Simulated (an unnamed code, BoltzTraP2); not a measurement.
# How the level of theory moves the band edges of ZnS

Wanted: gap, extrema and masses of ZnS under several levels of theory at one cell.

Calculated with the unnamed code; DFT PBEsol, scalar-relativistic, plane waves, PAW, in the first sound run; inputs show where later runs differ.

Experimental background.

For ZnS, zincblende (literature value, sample not described, 19 K), “Electronic, vibrational, and thermodynamic properties of ZnS (zincblende and rocksalt structure)” (2009, arxiv:0911.5022) quotes earlier work: band gap (direct gap E0 at Gamma) 3.85 eV [literature value at 19 K; includes electron-phonon renormalization, which the paper puts …].

The database entry behind the starting cell differs from later determinations by our own check (about 0.1 % short), so it need not match the best structure at ambient conditions.

### 1. Set-up

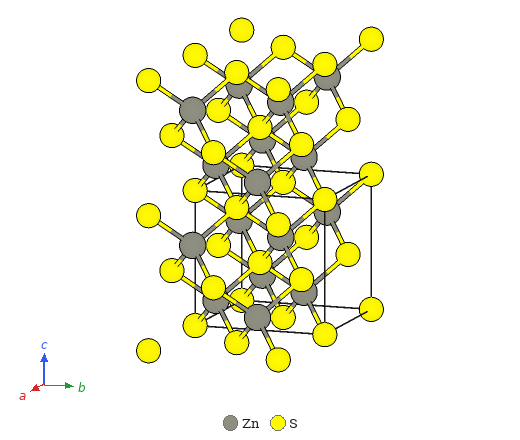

The starting structure, seen slightly off an axis (zinc grey, sulfur yellow). 2×1×2 cells are drawn. This picture shows the conventional cell, with its axes. Bonds to atoms that aren't drawn are left out. Some periodic images of atoms are drawn too.

### 2. The cell as tabulated

The cell keeps its given size, so that the results do not carry the functional's error in volume. Symmetry or small forces leave the ions in place.

input.yaml

```yaml
crystal:
  lattice:
    - [0.0, 2.702, 2.702]
    - [2.702, 0.0, 2.702]
    - [2.702, 2.702, 0.0]
  atoms:
    - { symbol: Zn, position: [0.75, 0.75, 0.75] }
    - { symbol: S, position: [0.0, 0.0, 0.0] }
kpoints:
  mp_grid: { grid: [10, 10, 10] }
hamiltonian:
  xc: pbesol
scf:
  occupations: { method: gaussian, width: 0.02 }
output:
  forces: true
  stress: true
  eigenvalues: true
  populations: true
  write_density: true
  write_potential: true
  elf: true
  volumetric_format: npy
```

Command:

```console
$ dft run input.yaml --threads 4 --pin off --max-ram 9216MiB --backend cpu --events-out ev --progress --plain --runs-dir out
```

Numbers of over 12 decimals in the logs are rounded to 6 here.

Output:

```text
Engine: dft, aarch64-unknown-linux-gnu
Pseudopotentials: kind: paw
Pseudopotential: Zn, paw, valence charge 12, recommended cutoff 420 eV (normal), Zn.paw
Pseudopotential: S, paw, valence charge 6, recommended cutoff 420 eV (normal), S.paw
Functional definition: PBEsol
  exchange = pbesol_x
  correlation = pbesol_c
Crystal: 2 atoms, lattice volume = 39.454 Å³
[...]
k-point 1: bands = [... 5 lower, -0.1895, 4.8720, 5.5876, 5.5876, 8.2896, 11.8636, 12.1317, 12.1317]
  k-point 2: bands = [... 5 lower, -0.1897, 3.5011, 5.3482, 5.3482, 8.9447, 12.0839, 12.4715, 12.4715]
  k-point 46: bands = [... 5 lower, 0.1977, 1.0532, 2.9359, 2.9742, 10.8423, 11.3416, 13.9074, 14.0858]
--- Löwdin populations: 2 sites ---
  site symbol       q [e]
     0     Zn     10.7310
     1      S      7.0645
  spilling = 0.011358 (of n_electrons = 18.000000)
[key lines of the parts left out:]
SCF converged after 6 iterations
Free energy (F): -4167.433970 eV
Fermi energy:    6.672667 eV
P = ⅓ Tr σ = -1.9726 GPa (-19.726 kbar)
```

Wall time 1.1 s (4 threads of Arm Neoverse V1, shared host); peak memory 0.33 GiB; 3.8 s of CPU time.

Numbers from this step:

```
free energy                         : -4167.4340 eV
pressure                            : -1.973 GPa
energy per atom                     : -2083.7170 eV
volume per atom                     : 19.73 Å³
VBM k                               : 0, 0, 0
CBM k                               : 0, 0, 0
gap on the ground-state mesh        : 1.972 eV
direct gap on the ground-state mesh : 1.972 eV
```

At this level the gap is 1.97 eV on the k-mesh of the self-consistent run, which can miss the band edges.

### 3. Effective masses

The curvature is taken from levels at small steps around each extremum, in 13 directions and at two step lengths.

input.yaml, the sections that differ from step 2:

```yaml
scf:
  occupations: { method: gaussian, width: 0.01 }
  n_extra_bands: 8
output:
  eigenvalues: true
  eigenstates:
    kpoints:
      - [0.0, 0.0, 0.0]
      - [0.0, 0.003440293, 0.003440293]
      - [0.003440293, 0.0, 0.003440293]
      - [0.003440293, 0.003440293, 0.0]
      - [0.002432655, 0.002432655, 0.004865309]
      - [-0.002432655, 0.002432655, 0.0]
      - [0.002432655, 0.004865309, 0.002432655]
      - [-0.002432655, 0.0, 0.002432655]
      [... 98 more points cut here ...]
checkpoint:
  read: start.run
  write: ck
  compress: false
  write_wavefunctions: false
  write_every: 100000
# crystal, kpoints, hamiltonian: as in step 2
```

Output:

```text
Warning: checkpoint.read: basis.xc_grid differs: saved 2, current 1 (points along each axis for each point of the dense box; where the key is left out runs that use forces, runs that use the stress, dielectric runs by a finite field, finite-displacement phonons, runs of phonons.displacement_patterns under a GGA or a meta-GGA, phonons by method: dfpt, dielectric runs by the response, runs on support functions, runs on [...]
[...]
--- Band table (eV; the first three rows and the last of 47) ---
  k-point 0: bands = [... 5 lower, -0.1883, 5.6863, 5.6863, 5.6863, 7.6587, 11.9603, 11.9603, 11.9603, ... 4 higher]
  k-point 1: bands = [... 5 lower, -0.1897, 4.8720, 5.5875, 5.5875, 8.2895, 11.8635, 12.1317, 12.1317, ... 4 higher]
  k-point 2: bands = [... 5 lower, -0.1898, 3.5011, 5.3481, 5.3481, 8.9447, 12.0838, 12.4715, 12.4715, ... 4 higher]
  k-point 46: bands = [... 5 lower, 0.1976, 1.0531, 2.9359, 2.9742, 10.8423, 11.3416, 13.9074, 14.0858, ... 4 higher]
[key lines of the parts left out:]
SCF converged after 2 iterations
Free energy (F): -4167.434003 eV
Fermi energy:    6.672541 eV
```

Wall time 2.1 s (4 threads); peak memory 0.32 GiB; 7.6 s of CPU time.

This step gave:

```
gap                             : 1.972 eV
least direct gap at the extrema : 1.972 eV
```

Principal masses from central differences at 0.008 and 0.03 1/Å; none where several bands meet, where no mass tensor could be fitted or where the gap at the point is too small for a parabola. Band extrema:

| band | point | k1 | k2 | k3 | valleys in the zone | degeneracy | E - E_VBM (eV) | direct gap there (eV) | m1 (m_e) | m2 (m_e) | m3 (m_e) | DOS mass of one valley (m_e) | conductivity mass (m_e) | non-parabolicity (1/eV) |
| --- | --- | --- | --- | --- | --- | --- | --- | --- | --- | --- | --- | --- | --- | --- |
| conduction | Γ | 0 | 0 | 0 | 1 | 1 | 1.972 | 1.972 | 0.162 | 0.162 | 0.162 | 0.162 | 0.162 | - |
| valence | Γ | 0 | 0 | 0 | 1 | 3 | 0 | 1.972 | - | - | - | - | - | - |

The refined gap is 1.972 eV, within a few meV of the value on the ground-state mesh. The valence top is threefold here, which spin–orbit coupling would split.

### 4. Self-consistent run, LDA

This step: DFT LDA, scalar-relativistic, plane waves, PAW (unnamed code).

input.yaml, the sections that differ from step 3:

```yaml
hamiltonian:
  xc: lda
scf:
  occupations: { method: gaussian, width: 0.01 }
output:
  forces: true
  stress: true
  eigenvalues: true
  populations: true
# crystal, kpoints: as in step 3
# checkpoint: removed
```

Output:

```text
[...]
Crystal: 2 atoms, lattice volume = 39.454 Å³
Basis set: ecut = 420 eV, 749 PW (Γ)
Bands: 13, of which v1, the nominal top of the filled ones, is band 9 counted from 1 (8 counted from 0)
Symmetry: 24 space group operations
[...]
k-points: 47 of 1000 (time reversal used)
[...]
k-point 1: bands = [... 5 lower, -0.4963, 4.6720, 5.4072, 5.4072, 8.0108, 11.6254, 11.8983, 11.8983]
  k-point 2: bands = [... 5 lower, -0.4965, 3.2902, 5.1673, 5.1673, 8.6668, 11.8388, 12.2390, 12.2390]
  k-point 46: bands = [... 5 lower, -0.1029, 0.8297, 2.7544, 2.7809, 10.6255, 11.0823, 13.6621, 13.8502]
--- Löwdin populations: 2 sites ---
  site symbol       q [e]
     0     Zn     10.7433
     1      S      7.0493
  spilling = 0.011523 (of n_electrons = 18.000000)
[key lines of the parts left out:]
SCF converged after 6 iterations
Free energy (F): -4117.404821 eV
Fermi energy:    6.435486 eV
P = ⅓ Tr σ = -4.5526 GPa (-45.526 kbar)
```

Run time: 1 s. Hardware: 4 threads; peak memory 0.33 GiB; 3.5 s of CPU time.

This step gave:

```
free energy                         : -4117.4048 eV
pressure                            : -4.553 GPa
energy per atom                     : -2058.7024 eV
gap on the ground-state mesh        : 1.858 eV
direct gap on the ground-state mesh : 1.858 eV
```

For the gap on the ground-state mesh, step 2 gave 1.97 eV; this run, with LDA and smearing width 0.01 eV, gives 1.86 eV.

### 5. Curvature at the band edges, LDA

Against step 3, at the same geometry, the functional changes.

input.yaml, the sections that differ from step 4:

```yaml
scf:
  occupations: { method: gaussian, width: 0.01 }
  n_extra_bands: 8
output:
  eigenvalues: true
  eigenstates:
    kpoints:
      - [0.0, 0.0, 0.0]
      - [0.0, 0.003440293, 0.003440293]
      - [0.003440293, 0.0, 0.003440293]
      - [0.003440293, 0.003440293, 0.0]
      - [0.002432655, 0.002432655, 0.004865309]
      - [-0.002432655, 0.002432655, 0.0]
      - [0.002432655, 0.004865309, 0.002432655]
      - [-0.002432655, 0.0, 0.002432655]
      [... 98 more points cut here ...]
checkpoint:
  read: start.run
  write: ck
  compress: false
  write_wavefunctions: false
  write_every: 100000
# crystal, kpoints, hamiltonian: as in step 4
```

Total energies of two functionals don't compare.

Output:

```text
[...]
Crystal: 2 atoms, lattice volume = 39.454 Å³
Basis set: ecut = 420 eV, 749 PW (Γ)
Bands: 17, of which v1, the nominal top of the filled ones, is band 9 counted from 1 (8 counted from 0)
Symmetry: 24 space group operations
[...]
k-points: 47 of 1000 (time reversal used)
[...]
--- Band table (eV; the first three rows and the last of 47) ---
  k-point 0: bands = [... 5 lower, -0.4952, 5.5064, 5.5064, 5.5064, 7.3644, 11.7271, 11.7271, 11.7271, ... 4 higher]
  k-point 1: bands = [... 5 lower, -0.4966, 4.6719, 5.4072, 5.4072, 8.0108, 11.6254, 11.8983, 11.8983, ... 4 higher]
  k-point 2: bands = [... 5 lower, -0.4967, 3.2902, 5.1672, 5.1672, 8.6667, 11.8387, 12.2390, 12.2390, ... 4 higher]
  k-point 46: bands = [... 5 lower, -0.1031, 0.8297, 2.7544, 2.7809, 10.6255, 11.0822, 13.6621, 13.8501, ... 4 higher]
[key lines of the parts left out:]
SCF converged after 2 iterations
Free energy (F): -4117.404821 eV
Fermi energy:    6.435424 eV
```

The job ended after 2.1 s (4 threads; peak memory 0.32 GiB).

Numbers from this step:

```
gap                             : 1.858 eV
least direct gap at the extrema : 1.858 eV
```

Principal masses from central differences at 0.008 and 0.03 1/Å; none where several bands meet, where no mass tensor could be fitted or where the gap at the point is too small for a parabola. Band extrema:

| band | point | k1 | k2 | k3 | valleys in the zone | degeneracy | E - E_VBM (eV) | direct gap there (eV) | m1 (m_e) | m2 (m_e) | m3 (m_e) | DOS mass of one valley (m_e) | conductivity mass (m_e) | non-parabolicity (1/eV) |
| --- | --- | --- | --- | --- | --- | --- | --- | --- | --- | --- | --- | --- | --- | --- |
| conduction | Γ | 0 | 0 | 0 | 1 | 1 | 1.858 | 1.858 | 0.154 | 0.154 | 0.154 | 0.154 | 0.154 | - |
| valence | Γ | 0 | 0 | 0 | 1 | 3 | 0 | 1.858 | - | - | - | - | - | - |

The gap goes from 1.97 eV at the first level to 1.86 eV.

### 6. Ground state, PBE

This step: DFT PBE, scalar-relativistic, plane waves, PAW (unnamed code).

input.yaml, the sections that differ from step 5:

```yaml
hamiltonian:
  xc: pbe
scf:
  occupations: { method: gaussian, width: 0.01 }
output:
  forces: true
  stress: true
  eigenvalues: true
  populations: true
  write_density: true
  write_potential: true
  elf: true
  volumetric_format: npy
# crystal, kpoints: as in step 5
# checkpoint: removed
```

Output:

```text
[...]
Crystal: 2 atoms, lattice volume = 39.454 Å³
Basis set: ecut = 420 eV, 749 PW (Γ), exchange–correlation on 54×54×54 points (8 copies of the dense FFT grid, shifted against one another)
Bands: 13, of which v1, the nominal top of the filled ones, is band 9 counted from 1 (8 counted from 0)
Symmetry: 24 space group operations
[...]
k-points: 47 of 1000 (time reversal used)
[...]
k-point 1: bands = [... 5 lower, -0.0490, 4.9970, 5.6894, 5.6894, 8.5066, 12.0687, 12.3259, 12.3259]
  k-point 2: bands = [... 5 lower, -0.0490, 3.6411, 5.4533, 5.4533, 9.1581, 12.3021, 12.6639, 12.6639]
  k-point 46: bands = [... 5 lower, 0.3344, 1.2023, 3.0855, 3.1184, 11.0847, 11.5061, 14.1293, 14.3273]
--- Löwdin populations: 2 sites ---
  site symbol       q [e]
     0     Zn     10.7218
     1      S      7.0821
  spilling = 0.010896 (of n_electrons = 18.000000)
[key lines of the parts left out:]
SCF converged after 6 iterations
Free energy (F): -4222.730157 eV
Fermi energy:    6.841379 eV
P = ⅓ Tr σ = 1.5978 GPa (15.978 kbar)
```

The job ended after 1.1 s (4 threads; peak memory 0.33 GiB).

This step gave:

```yaml
free_energy: -4222.7302 eV
pressure: 1.598 GPa
energy_per_atom: -2111.3651 eV
gap_on_the_ground_state_mesh: 2.109 eV
direct_gap_on_the_ground_state_mesh: 2.109 eV
```

Against step 2 (now PBE and smearing width 0.01 eV), the gap on the ground-state mesh goes from 1.97 to 2.11 eV.

### 7. Curvature at the band edges, PBE

Against step 5, at the same geometry, the functional changes.

input.yaml, the sections that differ from step 6:

```yaml
scf:
  occupations: { method: gaussian, width: 0.01 }
  n_extra_bands: 8
output:
  eigenvalues: true
  eigenstates:
    kpoints:
      - [0.0, 0.0, 0.0]
      - [0.0, 0.003440293, 0.003440293]
      - [0.003440293, 0.0, 0.003440293]
      - [0.003440293, 0.003440293, 0.0]
      - [0.002432655, 0.002432655, 0.004865309]
      - [-0.002432655, 0.002432655, 0.0]
      - [0.002432655, 0.004865309, 0.002432655]
      - [-0.002432655, 0.0, 0.002432655]
      [... 98 more points cut here ...]
checkpoint:
  read: start.run
  write: ck
  compress: false
  write_wavefunctions: false
  write_every: 100000
# crystal, kpoints, hamiltonian: as in step 6
```

Output:

```text
[...]
Crystal: 2 atoms, lattice volume = 39.454 Å³
Basis set: ecut = 420 eV, 749 PW (Γ)
Bands: 17, of which v1, the nominal top of the filled ones, is band 9 counted from 1 (8 counted from 0)
Symmetry: 24 space group operations
[...]
k-points: 47 of 1000 (time reversal used)
[...]
--- Band table (eV; the first three rows and the last of 47) ---
  k-point 0: bands = [... 5 lower, -0.0477, 5.7866, 5.7866, 5.7866, 7.8960, 12.1562, 12.1562, 12.1562, ... 4 higher]
  k-point 1: bands = [... 5 lower, -0.0490, 4.9970, 5.6894, 5.6894, 8.5065, 12.0686, 12.3259, 12.3259, ... 4 higher]
  k-point 2: bands = [... 5 lower, -0.0490, 3.6411, 5.4532, 5.4532, 9.1580, 12.3021, 12.6638, 12.6638, ... 4 higher]
  k-point 46: bands = [... 5 lower, 0.3344, 1.2022, 3.0855, 3.1184, 11.0846, 11.5061, 14.1293, 14.3273, ... 4 higher]
[key lines of the parts left out:]
SCF converged after 2 iterations
Free energy (F): -4222.730184 eV
Fermi energy:    6.841350 eV
```

Run time: 2.1 s. Hardware: 4 threads; peak memory 0.32 GiB; 7.5 s of CPU time.

This step gave:

* gap: 2.109 eV
* least direct gap at the extrema: 2.109 eV

Principal masses from central differences at 0.008 and 0.03 1/Å; none where several bands meet, where no mass tensor could be fitted or where the gap at the point is too small for a parabola. Band extrema:

| band | point | k1 | k2 | k3 | valleys in the zone | degeneracy | E - E_VBM (eV) | direct gap there (eV) | m1 (m_e) | m2 (m_e) | m3 (m_e) | DOS mass of one valley (m_e) | conductivity mass (m_e) | non-parabolicity (1/eV) |
| --- | --- | --- | --- | --- | --- | --- | --- | --- | --- | --- | --- | --- | --- | --- |
| conduction | Γ | 0 | 0 | 0 | 1 | 1 | 2.109 | 2.109 | 0.171 | 0.171 | 0.171 | 0.171 | 0.171 | - |
| valence | Γ | 0 | 0 | 0 | 1 | 3 | 0 | 2.109 | - | - | - | - | - | - |

The gap goes from 1.97 eV at the first level to 2.11 eV.

### 8. Self-consistent run, r2SCAN

The same cell under r2SCAN, with the cutoff that its files recommend.

This step: DFT r2SCAN, scalar-relativistic, plane waves, PAW (unnamed code).

input.yaml, the sections that differ from step 7:

```yaml
hamiltonian:
  xc: r2scan
scf:
  occupations: { method: gaussian, width: 0.01 }
output:
  forces: true
  stress: true
  eigenvalues: true
  populations: true
# crystal, kpoints: as in step 7
# checkpoint: removed
```

Output:

```text
[...]
Crystal: 2 atoms, lattice volume = 39.454 Å³
Basis set: ecut = 500 eV, 965 PW (Γ), exchange–correlation on 120×120×120 points (64 copies of the dense FFT grid, shifted against one another)
Bands: 13, of which v1, the nominal top of the filled ones, is band 9 counted from 1 (8 counted from 0)
Symmetry: 24 space group operations
[...]
k-point 1: bands = [... 5 lower, -0.4512, 4.7481, 5.4096, 5.4096, 8.7551, 12.2864, 12.5564, 12.5564]
  k-point 2: bands = [... 5 lower, -0.4511, 3.3665, 5.1683, 5.1683, 9.4122, 12.5270, 12.9014, 12.9014]
  k-point 46: bands = [... 5 lower, -0.0661, 0.8742, 2.7468, 2.7659, 11.1584, 11.7454, 14.4508, 14.5613]
--- Löwdin populations: 2 sites ---
  site symbol       q [e]
     0     Zn     10.6942
     1      S      7.1166
  spilling = 0.010514 (of n_electrons = 18.000000)
[key lines of the parts left out:]
SCF converged after 6 iterations
Free energy (F): -4233.449798 eV
Fermi energy:    6.841137 eV
P = ⅓ Tr σ = -0.6403 GPa (-6.403 kbar)
```

Run time: 2 s. Hardware: 4 threads; peak memory 0.45 GiB; 7.2 s of CPU time.

This step gave:

| Property | Result |
| --- | --- |
| free energy | -4233.4498 eV |
| pressure | -0.6403 GPa |
| energy per atom | -2116.7249 eV |
| gap on the ground-state mesh | 2.665 eV |
| direct gap on the ground-state mesh | 2.665 eV |

Against step 4 (now r2SCAN and cutoff 500 eV), the gap on the ground-state mesh goes from 1.86 to 2.66 eV and the pressure goes from -4.55 GPa to -0.640 GPa. The first move goes the expected way: in the generalised Kohn-Sham scheme the meta-GGA's τ-dependent potential widens gaps.

### 9. Effective masses, r2SCAN

The geometry of step 7 again, with the functional and the cutoff changed.

input.yaml, the sections that differ from step 8:

```yaml
scf:
  occupations: { method: gaussian, width: 0.01 }
  n_extra_bands: 8
output:
  eigenvalues: true
  eigenstates:
    kpoints:
      - [0.0, 0.0, 0.0]
      - [0.0, 0.003440293, 0.003440293]
      - [0.003440293, 0.0, 0.003440293]
      - [0.003440293, 0.003440293, 0.0]
      - [0.002432655, 0.002432655, 0.004865309]
      - [-0.002432655, 0.002432655, 0.0]
      - [0.002432655, 0.004865309, 0.002432655]
      - [-0.002432655, 0.0, 0.002432655]
      [... 98 more points cut here ...]
checkpoint:
  read: start.run
  write: ck
  compress: false
  write_wavefunctions: false
  write_every: 100000
# crystal, kpoints, hamiltonian: as in step 8
```

The cutoff isn't typed and follows the default for these files.

Output:

```text
[...]
Crystal: 2 atoms, lattice volume = 39.454 Å³
Basis set: ecut = 500 eV, 965 PW (Γ), exchange–correlation on 120×120×120 points (64 copies of the dense FFT grid, shifted against one another)
Bands: 17, of which v1, the nominal top of the filled ones, is band 9 counted from 1 (8 counted from 0)
Symmetry: 24 space group operations
[...]
k-points: 47 of 1000 (time reversal used)
[...]
--- Band table (eV; the first three rows and the last of 47) ---
  k-point 0: bands = [... 5 lower, -0.4500, 5.5086, 5.5086, 5.5086, 8.1736, 12.3805, 12.3805, 12.3805, ... 4 higher]
  k-point 1: bands = [... 5 lower, -0.4512, 4.7480, 5.4096, 5.4096, 8.7551, 12.2864, 12.5564, 12.5564, ... 4 higher]
  k-point 2: bands = [... 5 lower, -0.4511, 3.3665, 5.1683, 5.1683, 9.4122, 12.5270, 12.9014, 12.9014, ... 4 higher]
  k-point 46: bands = [... 5 lower, -0.0661, 0.8742, 2.7468, 2.7659, 11.1584, 11.7454, 14.4508, 14.5613, ... 4 higher]
[key lines of the parts left out:]
SCF converged after 2 iterations
Free energy (F): -4233.449798 eV
Fermi energy:    6.841101 eV
```

Elapsed: 3.6 s, on 4 threads; peak memory 0.42 GiB.

This step gave:

```yaml
gap: 2.665 eV
least_direct_gap_at_the_extrema: 2.665 eV
```

Principal masses from central differences at 0.008 and 0.03 1/Å; none where several bands meet, where no mass tensor could be fitted or where the gap at the point is too small for a parabola. Band extrema:

| band | point | k1 | k2 | k3 | valleys in the zone | degeneracy | E - E_VBM (eV) | direct gap there (eV) | m1 (m_e) | m2 (m_e) | m3 (m_e) | DOS mass of one valley (m_e) | conductivity mass (m_e) | non-parabolicity (1/eV) |
| --- | --- | --- | --- | --- | --- | --- | --- | --- | --- | --- | --- | --- | --- | --- |
| conduction | Γ | 0 | 0 | 0 | 1 | 1 | 2.665 | 2.665 | 0.192 | 0.192 | 0.192 | 0.192 | 0.192 | - |
| valence | Γ | 0 | 0 | 0 | 1 | 3 | 0 | 2.665 | - | - | - | - | - | - |

The gap goes from 1.97 eV at the first level to 2.67 eV.

[end of part 1 of 2]

[Launcher and loader lines and one remark on files are left out of these logs.]

[Logs are printed without paths, hosts, clocks, repeated set-up lines and the standing remarks that a program may print on its own settings, such as how far it seeks lower states.]

[Hosts, paths, dates, database ids (printed as entryN), source tags and the programs' standing remarks are cut or masked in the printed files.]
